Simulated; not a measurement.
## Cu_Zn (+1) in a 54-atom cell of ZnS (F-43m)

One charge state (+1) of a substitutional impurity in ZnS (F-43m), run in a cell of 54 host atoms with 1 Zn taken out and 1 Cu put in.

Main program and level: unnamed code; plane-wave PAW DFT, r2SCAN; relaxation and single points of a defect supercell at fixed charge in a uniform background.

**1. The structure**

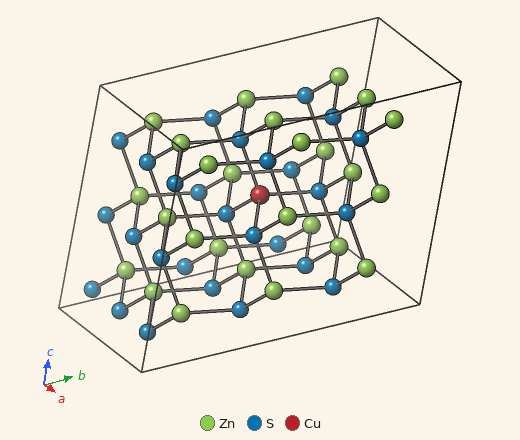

The cell as given, slightly off an axis (zinc green, sulfur blue, copper red).

The cell holds 54 atoms: 26 Zn, 27 S and 1 Cu. Cell: a = 11.435 Å, b = 11.435 Å, c = 11.435 Å, α = 60.0°, β = 60.0°, γ = 60.0°. It derives from ZnS (space group F-43m). Nearest the centre at fractional (0.667, 0.333, 0.667): Cu47 at 0.00 Å, S22 at 2.33 Å, S40 at 2.33 Å, S24 at 2.33 Å, S28 at 2.33 Å, Zn43 at 3.81 Å, Zn35 at 3.81 Å, Zn11 at 3.81 Å. The cell carries charge +1.

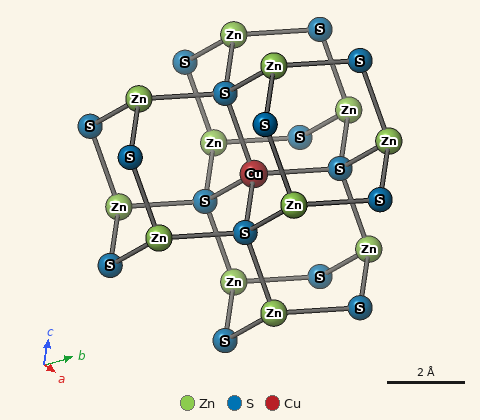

The atoms within 5 Å of the centre.

The host's dielectric constants go in as inputs: 6.09 for the electrons alone, 9.21 with the ions, computed on the host (DFPT, PBEsol, on the r2SCAN cell), and a cell off the functional's own equilibrium shifts the ionic part.

The cell's shortest repeat is 11.4 Å.

**2. Relaxation, r2SCAN**

Random displacements of about 0.05 Å break the site symmetry at the start, so that the relaxation can reach a distorted minimum if there is one. Forces are taken at one point at (¼, ¼, ¼). The cell holds 1 electron fewer than the neutral one, with a uniform background that keeps it neutral on the whole.

A first try with fixed occupations did not converge (128 cycles in all, 4.1 min). This run has a Fermi–Dirac width of 0.01 eV.

Input file qp1.relax_smeared/input.yaml:

```yaml
crystal:
  lattice:
    - [0.0, 8.08548368, 8.08548368]
    - [8.08548368, 0.0, 8.08548368]
    - [8.08548368, 8.08548368, 0.0]
  atoms:
    - { symbol: Zn, position: [0.0, 0.0, 0.0] }
    - { symbol: S, position: [0.25, 0.25, 0.25] }
    - { symbol: Zn, position: [0.0, 0.0, 0.33333333] }
    - { symbol: S, position: [0.25, 0.25, 0.58333333] }
    - { symbol: Zn, position: [0.0, 0.0, 0.66666667] }
    - { symbol: S, position: [0.25, 0.25, 0.91666667] }
    - { symbol: Zn, position: [0.0, 0.33333333, 0.0] }
    - { symbol: S, position: [0.25, 0.58333333, 0.25] }
    - { symbol: Zn, position: [0.0, 0.33333333, 0.33333333] }
    - { symbol: S, position: [0.25, 0.58333333, 0.58333333] }
    - { symbol: Zn, position: [0.0, 0.33333333, 0.66666667] }
    - { symbol: S, position: [0.25, 0.58333333, 0.91666667] }
    - { symbol: Zn, position: [0.0, 0.66666667, 0.0] }
    - { symbol: S, position: [0.25, 0.91666667, 0.25] }
    - { symbol: Zn, position: [0.0, 0.66666667, 0.33333333] }
    - { symbol: S, position: [0.25, 0.91666667, 0.58333333] }
    - { symbol: Zn, position: [0.0, 0.66666667, 0.66666667] }
    - { symbol: S, position: [0.25, 0.91666667, 0.91666667] }
    - { symbol: Zn, position: [0.33333333, 0.0, 0.0] }
    - { symbol: S, position: [0.58333333, 0.25, 0.25] }
    - { symbol: Zn, position: [0.33333333, 0.0, 0.33333333] }
    - { symbol: S, position: [0.58333333, 0.25, 0.58333333] }
    - { symbol: Zn, position: [0.33333333, 0.0, 0.66666667] }
    - { symbol: S, position: [0.58333333, 0.25, 0.91666667] }
    - { symbol: Zn, position: [0.33333333, 0.33333333, 0.0] }
    - { symbol: S, position: [0.58333333, 0.58333333, 0.25] }
    - { symbol: Zn, position: [0.33333333, 0.33333333, 0.33333333] }
    - { symbol: S, position: [0.58333333, 0.58333333, 0.58333333] }
    - { symbol: Zn, position: [0.33333333, 0.33333333, 0.66666667] }
    - { symbol: S, position: [0.58333333, 0.58333333, 0.91666667] }
    - { symbol: Zn, position: [0.33333333, 0.66666667, 0.0] }
    - { symbol: S, position: [0.58333333, 0.91666667, 0.25] }
    - { symbol: Zn, position: [0.33333333, 0.66666667, 0.33333333] }
    - { symbol: S, position: [0.58333333, 0.91666667, 0.58333333] }
    - { symbol: Zn, position: [0.33333333, 0.66666667, 0.66666667] }
    - { symbol: S, position: [0.58333333, 0.91666667, 0.91666667] }
    - { symbol: Zn, position: [0.66666667, 0.0, 0.0] }
    - { symbol: S, position: [0.91666667, 0.25, 0.25] }
    - { symbol: Zn, position: [0.66666667, 0.0, 0.33333333] }
    - { symbol: S, position: [0.91666667, 0.25, 0.58333333] }
    - { symbol: Zn, position: [0.66666667, 0.0, 0.66666667] }
    - { symbol: S, position: [0.91666667, 0.25, 0.91666667] }
    - { symbol: Zn, position: [0.66666667, 0.33333333, 0.0] }
    - { symbol: S, position: [0.91666667, 0.58333333, 0.25] }
    - { symbol: Zn, position: [0.66666667, 0.33333333, 0.33333333] }
    - { symbol: S, position: [0.91666667, 0.58333333, 0.58333333] }
    - { symbol: Cu, position: [0.66666667, 0.33333333, 0.66666667] }
    - { symbol: S, position: [0.91666667, 0.58333333, 0.91666667] }
    - { symbol: Zn, position: [0.66666667, 0.66666667, 0.0] }
    - { symbol: S, position: [0.91666667, 0.91666667, 0.25] }
    - { symbol: Zn, position: [0.66666667, 0.66666667, 0.33333333] }
    - { symbol: S, position: [0.91666667, 0.91666667, 0.58333333] }
    - { symbol: Zn, position: [0.66666667, 0.66666667, 0.66666667] }
    - { symbol: S, position: [0.91666667, 0.91666667, 0.91666667] }
  host:
    repeats: [3, 3, 3]
    atoms:
      - { symbol: Zn, position: [0.0, 0.0, 0.0] }
      - { symbol: S, position: [0.75, 0.75, 0.75] }
total_charge: 1
basis:
  ecutwfc: 500
  xc_grid: 2
hamiltonian:
  xc: r2scan
  pseudopotentials: { kind: paw, paw: { folder: soft_1 } }
kpoints:
  mp_grid: { grid: [1, 1, 1], shift: [0.25, 0.25, 0.25] }
scf:
  occupations: { method: fermi_dirac, width: 0.01 }
  max_iter: 80
output:
  forces: true
  charged_corrections:
    epsilon: 6.09
    static_epsilon: 9.21
    defect_position: [0.666667, 0.333333, 0.666667]
relax:
  f_tol: 0.02
  max_steps: 80
  random_displacement: { amplitude: 0.05, seed: 4543 }
checkpoint:
  write: "../qp1.relax_smeared.run"
  compress: false
  write_wavefunctions: true
  write_every: 100000
```

Started as:

```console
dft run input.yaml --threads 4 --pin off --max-ram 15073MiB --backend cpu --events-out ev --progress --plain --runs-dir out
```

Numbers of over 12 decimals in the logs are rounded to 6 here.

Log:

```text
[... repeated set-up lines and file paths are left out, and long positions are rounded to six places ...]
Engine: dft, aarch64-unknown-linux-gnu
Pseudopotentials: kind: paw
Pseudopotential: Zn, paw, valence charge 12, recommended cutoff 500 eV (meta_gga), soft_1/Zn.paw
Pseudopotential: S, paw, valence charge 6, recommended cutoff 500 eV (meta_gga), soft_1/S.paw
Pseudopotential: Cu, paw, valence charge 19, recommended cutoff 500 eV (meta_gga), soft_1/Cu.paw
Functional definition: r2SCAN
  parameter k0 = 0.174
  parameter k1 = 0.065
  parameter a1 = 4.9479
  exchange = r2scan_x(k0 = k0, k1 = k1, a1 = a1)
  correlation = r2scan_c
Crystal: 54 atoms, lattice volume = 1057.178 Å³
Basis set: ecut = 500 eV, 26813 PW (Γ), exchange–correlation on 180×180×180 points (8 copies of the dense FFT grid, shifted against one another)
Bands: 300, of which v1, the nominal top of the filled ones, is band 246 counted from 1 (245 counted from 0)
Symmetry: 1 space group operations
k-points: 1
Non-local potential: Zn, projectors of the file, l = 0: 2, l = 1: 2, l = 2: 3, l = 3: 1
Non-local potential: S, projectors of the file, l = 0: 2, l = 1: 2, l = 2: 1
Non-local potential: Cu, projectors of the file, l = 0: 3, l = 1: 2, l = 2: 3, l = 3: 1
PAW form: soft (Blöchl's): semilocal exchange-correlation on the pseudo side does not see the compensation charge
PAW frozen core: Zn, regenerated for the run's functional (the file was generated under x = pbe(κ = 0.804, μ = 0.219515), c = pbe(β = 0.066725))
PAW frozen core: S, regenerated for the run's functional (the file was generated under x = pbe(κ = 0.804, μ = 0.219515), c = pbe(β = 0.066725))
PAW frozen core: Cu, regenerated for the run's functional (the file was generated under x = pbe(κ = 0.804, μ = 0.219515), c = pbe(β = 0.066725))
PAW one-centre angular grid: Zn, 590 points (default); XC on 160 Gauss nodes
PAW one-centre angular grid: S, 302 points (default); XC on 160 Gauss nodes
PAW one-centre angular grid: Cu, 590 points (default); XC on 160 Gauss nodes
Initial density: superposition of atomic densities (chi_scale 0.1, normalization cell, long waves kept (reshape's long-wave potential 0.08 eV rms))
Initial wavefunctions: pseudopotential atomic-orbital guess
Functional: x = r2scan, c = r2scan; τ floored in thin density (d = 2e-4 eV/Å³)
SCF iter   1: F=—  HF=-117612.819483 eV  |F-HF|=—  |Δ(HF+E_count)|=         —  Δρ=6.78e-2  dr2=3.08e1  dr2_τ=4.51e-1  ethr=3.10e-3  ⟨swp⟩=6.0  Hψ=1336  notcnv=0  defer=33
preconditioner: auto → Resta (q_TF=auto, 2.402 Å⁻¹)  ε∞=5.5  [insulator: Δε(μ)=0.033 eV  Ē_g=11.787 eV  σ=0.010 eV  W_gap=0.68  n_scr=258 (ndim 8)  ℏωp=25.1 eV  f_vac=0.000  D(μ)=54.02/eV (n_scr^D=530)  ε∞_Penn≈5.5]
SCF iter   2: F=—  HF=-117612.224589 eV  |F-HF|=—  |Δ(HF+E_count)|=   5.95e-1  Δρ=4.34e-2  dr2=1.53e1  dr2_τ=1.91e-1  ethr=3.10e-3  ⟨swp⟩=3.0  Hψ=686  notcnv=0  defer=48
SCF iter   3: F=—  HF=-117609.654576 eV  |F-HF|=—  |Δ(HF+E_count)|=    2.57e0  Δρ=3.18e-2  dr2=8.03e0  dr2_τ=1.14e-1  ethr=3.10e-3  ⟨swp⟩=3.0  Hψ=604  notcnv=0  defer=48
SCF iter   4: F=—  HF=-117609.426872 eV  |F-HF|=—  |Δ(HF+E_count)|=   2.28e-1  Δρ=1.58e-2  dr2=2.35e0  dr2_τ=2.47e-2  ethr=1.63e-3  ⟨swp⟩=2.0  Hψ=597  notcnv=0  defer=48
SCF iter   5: F=—  HF=-117609.359921 eV  |F-HF|=—  |Δ(HF+E_count)|=   6.70e-2  Δρ=1.13e-2  dr2=1.47e0  dr2_τ=6.68e-3  ethr=4.78e-4  ⟨swp⟩=5.0  Hψ=261  notcnv=0  defer=48
SCF iter   6: F=—  HF=-117609.306748 eV  |F-HF|=—  |Δ(HF+E_count)|=   5.32e-2  Δρ=3.94e-3  dr2=1.49e-1  dr2_τ=1.72e-3  ethr=2.99e-4  ⟨swp⟩=5.0  Hψ=308  notcnv=0  defer=49
SCF iter   7: F=—  HF=-117609.321966 eV  |F-HF|=—  |Δ(HF+E_count)|=   1.52e-2  Δρ=3.71e-3  dr2=1.66e-1  dr2_τ=2.53e-3  ethr=3.02e-5  ⟨swp⟩=7.0  Hψ=603  notcnv=0  defer=48
SCF iter   8: F=—  HF=-117609.302341 eV  |F-HF|=—  |Δ(HF+E_count)|=   1.96e-2  Δρ=1.53e-3  dr2=3.30e-2  dr2_τ=2.51e-4  ethr=3.02e-5  ⟨swp⟩=4.0  Hψ=477  notcnv=0  defer=48
SCF iter   9: F=—  HF=-117609.300084 eV  |F-HF|=—  |Δ(HF+E_count)|=   2.26e-3  Δρ=4.81e-4  dr2=3.81e-3  dr2_τ=3.49e-5  ethr=6.70e-6  ⟨swp⟩=4.0  Hψ=471  notcnv=0  defer=48
SCF iter  10: F=—  HF=-117609.300657 eV  |F-HF|=—  |Δ(HF+E_count)|=   5.73e-4  Δρ=2.66e-4  dr2=1.70e-3  dr2_τ=4.63e-6  ethr=7.74e-7  ⟨swp⟩=2.0  Hψ=520  notcnv=0  defer=48
SCF iter  11: F=—  HF=-117609.300576 eV  |F-HF|=—  |Δ(HF+E_count)|=   8.13e-5  Δρ=2.34e-4  dr2=5.27e-4  dr2_τ=9.76e-6  ethr=3.46e-7  ⟨swp⟩=3.0  Hψ=499  notcnv=0  defer=48
SCF iter  12: F=—  HF=-117609.300570 eV  |F-HF|=—  |Δ(HF+E_count)|=   5.65e-6  Δρ=2.26e-4  dr2=4.70e-4  dr2_τ=8.24e-6  ethr=1.07e-7  ⟨swp⟩=2.0  Hψ=499  notcnv=0  defer=48
SCF iter  13: F=—  HF=-117609.300527 eV  |F-HF|=—  |Δ(HF+E_count)|=   4.33e-5  Δρ=9.29e-5  dr2=1.53e-4  dr2_τ=8.07e-7  ethr=9.56e-8  ⟨swp⟩=1.0  Hψ=252  notcnv=0  defer=48
SCF iter  14: F=—  HF=-117609.300563 eV  |F-HF|=—  |Δ(HF+E_count)|=   3.63e-5  Δρ=2.62e-4  dr2=7.06e-4  dr2_τ=3.05e-6  ethr=3.10e-8  ⟨swp⟩=2.0  Hψ=499  notcnv=0  defer=48  recentre
SCF iter  15: F=—  HF=-117609.300510 eV  |F-HF|=—  |Δ(HF+E_count)|=   5.37e-5  Δρ=6.72e-5  dr2=5.51e-5  dr2_τ=3.99e-7  ethr=3.10e-8  ⟨swp⟩=2.0  Hψ=499  notcnv=0  defer=48
SCF iter  16: F=—  HF=-117609.300505 eV  |F-HF|=—  |Δ(HF+E_count)|=   4.35e-6  Δρ=2.85e-5  dr2=1.22e-5  dr2_τ=7.22e-8  ethr=1.12e-8  ⟨swp⟩=2.0  Hψ=300  notcnv=0  defer=48
SCF iter  17: F=-117609.300503 eV  HF=-117609.300506 eV  |F-HF|=2.66e-6  |Δ(HF+E_count)|=   6.46e-7  Δρ=1.98e-5  dr2=4.51e-6  dr2_τ=6.58e-8  ethr=2.03e-9  ⟨swp⟩=4.0  Hψ=1004  notcnv=0
SCF 1 converged in 17 iterations: F = -117609.300503 eV  dr2 = 4.51e-6
  greatest PAW one-centre occupation: 1.002 electrons in one spin orbital (limit 2), on the Cu atom at site 46 (counted from 0), in its partial waves of l = 0
relax step   1: F+E_penalty+E_count = -117609.30050338 eV  Δ(F+E_penalty+E_count) = +0.000e0 eV  max|allowed force component| = 8.045e-1 eV/Å  Δτ_max = 0.0000 Å  (17 SCF iters, dr2 threshold 1.00e-5 eV, accepted)
[... the SCF cycles and remarks between the steps are left out from here to the last step ...]
relax step   2: F+E_penalty+E_count = -117609.74630219 eV  Δ(F+E_penalty+E_count) = -4.458e-1 eV  max|allowed force component| = 3.356e-1 eV/Å  Δτ_max = 0.0598 Å  (18 SCF iters, dr2 threshold 4.05e-5 eV, accepted)
relax step   3: F+E_penalty+E_count = -117609.92280814 eV  Δ(F+E_penalty+E_count) = -1.765e-1 eV  max|allowed force component| = 5.539e-2 eV/Å  Δτ_max = 0.0569 Å  (22 SCF iters, dr2 threshold 7.04e-6 eV, accepted)
[...]
SCF iter  10: F=—  HF=-117609.926503 eV  |F-HF|=—  |Δ(HF+E_count)|=   1.60e-7  Δρ=1.98e-5  dr2=5.50e-6  dr2_τ=1.53e-8  ethr=1.97e-9  ⟨swp⟩=1.0  Hψ=256  notcnv=0  defer=44
SCF iter  11: F=—  HF=-117609.926503 eV  |F-HF|=—  |Δ(HF+E_count)|=   4.25e-8  Δρ=1.79e-5  dr2=4.15e-6  dr2_τ=1.08e-8  ethr=1.12e-9  ⟨swp⟩=1.0  Hψ=256  notcnv=0  defer=44
SCF iter  12: F=—  HF=-117609.926502 eV  |F-HF|=—  |Δ(HF+E_count)|=   2.68e-7  Δρ=1.59e-5  dr2=2.78e-6  dr2_τ=1.13e-8  ethr=8.43e-10  ⟨swp⟩=1.0  Hψ=256  notcnv=0  defer=44
SCF iter  13: F=—  HF=-117609.926502 eV  |F-HF|=—  |Δ(HF+E_count)|=   1.21e-7  Δρ=1.07e-5  dr2=1.44e-6  dr2_τ=5.23e-9  ethr=5.65e-10  ⟨swp⟩=1.0  Hψ=256  notcnv=0  defer=44
SCF iter  14: F=—  HF=-117609.926502 eV  |F-HF|=—  |Δ(HF+E_count)|=   2.13e-8  Δρ=9.69e-6  dr2=1.05e-6  dr2_τ=4.31e-9  ethr=2.92e-10  ⟨swp⟩=1.0  Hψ=256  notcnv=0  defer=44
SCF iter  15: F=—  HF=-117609.926502 eV  |F-HF|=—  |Δ(HF+E_count)|=   4.62e-8  Δρ=9.02e-6  dr2=8.41e-7  dr2_τ=2.92e-9  ethr=2.13e-10  ⟨swp⟩=1.0  Hψ=256  notcnv=0  defer=44
SCF iter  16: F=—  HF=-117609.926502 eV  |F-HF|=—  |Δ(HF+E_count)|=   3.47e-8  Δρ=7.05e-6  dr2=5.56e-7  dr2_τ=1.87e-9  ethr=1.71e-10  ⟨swp⟩=1.0  Hψ=256  notcnv=0  defer=44
SCF iter  17: F=—  HF=-117609.926502 eV  |F-HF|=—  |Δ(HF+E_count)|=   6.01e-9  Δρ=5.45e-6  dr2=3.55e-7  dr2_τ=1.18e-9  ethr=1.13e-10  ⟨swp⟩=2.0  Hψ=257  notcnv=0  defer=44
SCF iter  18: F=—  HF=-117609.926502 eV  |F-HF|=—  |Δ(HF+E_count)|=   4.37e-9  Δρ=5.47e-6  dr2=3.34e-7  dr2_τ=1.78e-9  ethr=7.22e-11  ⟨swp⟩=1.0  Hψ=256  notcnv=0  defer=44
SCF iter  19: F=—  HF=-117609.926502 eV  |F-HF|=—  |Δ(HF+E_count)|=   1.90e-8  Δρ=4.26e-6  dr2=2.21e-7  dr2_τ=9.02e-10  ethr=6.79e-11  ⟨swp⟩=1.0  Hψ=256  notcnv=0  defer=44
SCF iter  20: F=—  HF=-117609.926502 eV  |F-HF|=—  |Δ(HF+E_count)|=   2.09e-8  Δρ=3.47e-6  dr2=1.47e-7  dr2_τ=5.94e-10  ethr=4.50e-11  ⟨swp⟩=1.0  Hψ=256  notcnv=0  defer=44
SCF iter  21: F=—  HF=-117609.926502 eV  |F-HF|=—  |Δ(HF+E_count)|=   5.15e-9  Δρ=3.72e-6  dr2=1.41e-7  dr2_τ=5.01e-10  ethr=2.03e-11  ⟨swp⟩=4.0  Hψ=799  notcnv=0
SCF iter  22: F=-117609.926502 eV  HF=-117609.926502 eV  |F-HF|=8.07e-8  |Δ(HF+E_count)|=   1.35e-9  Δρ=2.57e-6  dr2=9.16e-8  dr2_τ=3.96e-10  ethr=2.03e-11  ⟨swp⟩=2.0  Hψ=807  notcnv=0
SCF 6 converged in 22 iterations: F = -117609.926502 eV  dr2 = 9.16e-8
relax step   6: F+E_penalty+E_count = -117609.92650197 eV  Δ(F+E_penalty+E_count) = -7.311e-4 eV  max|allowed force component| = 1.661e-2 eV/Å  Δτ_max = 0.0127 Å  (22 SCF iters, accepted)
NSCF: frozen V_eff on 1 k-points
the band table was solved once a step of the walk had ended and its energy, with any forces and stress, was formed, with the checks that follow a solve (1241 applications of the Hamiltonian). They found nothing against the state; [...]
iter 1 solved again at ethr=1.85e-11 eV; its pass at ethr=3.10e-3 eV (dr2=9.12e-8 eV) is discarded
SCF iter   1: F=—  HF=-117609.926502 eV  |F-HF|=—  |Δ(HF+E_count)|=         —  Δρ=2.56e-6  dr2=9.15e-8  dr2_τ=3.96e-10  ethr=1.85e-11  ⟨swp⟩=1.0  Hψ=832  notcnv=0
SCF iter   2: F=—  HF=-117609.926502 eV  |F-HF|=—  |Δ(HF+E_count)|=   1.79e-9  Δρ=3.42e-6  dr2=1.09e-7  dr2_τ=8.27e-10  ethr=1.85e-11  ⟨swp⟩=3.0  Hψ=798  notcnv=0
SCF iter   3: F=-117609.926502 eV  HF=-117609.926502 eV  |F-HF|=7.03e-8  |Δ(HF+E_count)|=   4.60e-9  Δρ=2.34e-6  dr2=7.82e-8  dr2_τ=2.19e-10  ethr=1.85e-11  ⟨swp⟩=2.0  Hψ=805  notcnv=0
SCF 7 converged in 3 iterations: F = -117609.926502 eV  dr2 = 7.82e-8
NSCF: frozen V_eff on 1 k-points
the band table was solved once a step of the walk had ended and its energy, with any forces and stress, was formed, with the checks that follow a solve (916 applications of the Hamiltonian). They found nothing against the state; [...]
SCF converged after 3 iterations
Free energy (F): -117609.926502 eV
Harris-Foulkes:  -117609.926502 eV  (|F-HF|=7.03e-8)
Internal energy: -117609.898776 eV  (E = F + TS)
E sigma→0 (E₀):  -117609.912639 eV
Entropy (-TS):   -0.027726 eV (-0.513 meV/atom)
Fermi energy:    5.731408 eV
--- Per-component energies (eV) ---
  E_band       = -617.014943
  E_kinetic    = 6899.663551
  E_local      = -65684.051648  (includes V_loc(G=0)·N_el)
  E_nonlocal   = 23304.237110
  E_hartree    = 25442.583032
  E_xc         = -4137.433904
  E_vxc        = -3815.777512  (∫ρ·V_xc dr)
  E_paw        = -68310.019019  (= ΣΔE_a)
  E_vpaw       = -12392.610695  (= ΣTr[D̂ρ^β])
  E_aug_tail   = 0.002186  (compensation charges beyond the density's cutoff)
  E_vtau       = 186.335849  (kinetic-family band-sum trace: ∫τ·v_τ [+ j·A + Jᵃ·Aᵃ] dr)
  E_ewald      = -35116.867238
  E_core_change = -8.012847  (= ΣΔE_core)
  E_smearing   = -0.027726  (= −TS)
  E_closure    = -0.000000  (closes the sum)
  E_deformation_potential = 11.942148  (in the stress; not in F)
  Σ components = -117609.926502   (vs F -117609.926502, Δ=0.00e0)
--- Forces (eV/Å), atoms counted from 1 ---
  atom   1  Zn     0.00132753     0.00124384    -0.00317342
  atom   2  S     -0.00321468    -0.00092275    -0.00022765
  [... 8 atoms left out ...]
  atom  11  Zn     0.00237624     0.00000786    -0.00239728
  [... 10 atoms left out ...]
  atom  22  S      0.00334008     0.00114697     0.00730778
  [... 1 atom left out ...]
  atom  24  S     -0.00212543    -0.00192756     0.00220309
  atom  25  Zn     0.00246226     0.00425033     0.00154450
  [... 2 atoms left out ...]
  atom  28  S      0.00131231    -0.00383984     0.00231844
  [... 6 atoms left out ...]
  atom  35  Zn     0.00029380     0.00371654     0.00317509
  [... 4 atoms left out ...]
  atom  40  S     -0.00459697    -0.00031840     0.00289379
  [... 2 atoms left out ...]
  atom  43  Zn     0.00278787     0.00343947     0.00218436
  [... 3 atoms left out ...]
  atom  47  Cu    -0.00475787    -0.00798919    -0.01662866
  [... 5 atoms left out ...]
  atom  53  Zn     0.00034105     0.00404414    -0.00148150
  [... 1 atom left out ...]
  max |Σ_I F_I| component: 2.69e-4 eV/Å
--- Charged-cell corrections in eV (Makov–Payne, q = +1.000 e, ε = 9.210) ---
  F (periodic)     = -117609.926502  (uncorrected; the corrections below are reported, never added to it)
  E_corr1          = +0.221642  (monopole, q²α_M/2εL)
  F Makov-Payne    = -117609.704860  (F + E_corr1; no measured alignment; for a localised charge, not one spread in a band: unchecked)
  no potential alignment in this run, which stands beside a crystal: run the host's input off dft write-host-input, and read the two finished runs by dft place-levels (neither reads a slab, a wire or a sheet, whose cell leaves a vacuum)
--- Band table (eV) ---
  k-point 0: bands = ["-109.9501", "-65.8519", "-65.8516", "-65.6253", [... 292 left out ...] "12.6884", "12.8914", "12.9546", "12.9552"]
--- Relaxed structure (6 steps of the walk, 5 accepted, 0 SCFs on fresh bases) ---
  F+E_penalty+E_count = -117609.92650197 eV   max|allowed force component| = 1.661e-2 eV/Å
  atoms:
    - { symbol: Zn, position: [0.000218, 0.000196, -8.014886828427217e-5] }
    - { symbol: S, position: [0.249993, 0.249985, 0.249766] }
    [... 8 atoms left out ...]
    - { symbol: Zn, position: [-0.000639, 0.333190, 0.666466] }
    [... 10 atoms left out ...]
    - { symbol: S, position: [0.584929, 0.251424, 0.584885] }
    [... 1 atom left out ...]
    - { symbol: S, position: [0.585806, 0.252196, 0.912341] }
    - { symbol: Zn, position: [0.334551, 0.333063, -0.002020] }
    [... 2 atoms left out ...]
    - { symbol: S, position: [0.585870, 0.579027, 0.585518] }
    [... 6 atoms left out ...]
    - { symbol: Zn, position: [0.334557, 0.664660, 0.666387] }
    [... 4 atoms left out ...]
    - { symbol: S, position: [0.912656, 0.252293, 0.585598] }
    [... 2 atoms left out ...]
    - { symbol: Zn, position: [0.666635, 0.333139, -0.001013] }
    [... 3 atoms left out ...]
    - { symbol: Cu, position: [0.666801, 0.333103, 0.666207] }
    [... 5 atoms left out ...]
    - { symbol: Zn, position: [0.666688, 0.665783, 0.666399] }
    [... 1 atom left out ...]
```

Run time: 6.4 min. Hardware: 4 threads of Arm Neoverse V1, shared host; peak memory 2.9 GiB; 25 min of CPU time.

(Part 1 of 2 ends here.)

[Logs are printed without paths, hosts, clocks, repeated set-up lines and the standing remarks that a program may print on its own settings, such as how far it seeks lower states.]

[Hosts, paths, dates, database ids (printed as entryN), source tags and the programs' standing remarks are cut or masked in the printed files.]

[A defect's name tells the site on which it was built; relaxed atoms can leave that site.]

[For some hosts the program warned that the k-mesh of the response run may be too coarse for force constants and the static dielectric constant; such warnings are not shown here.]
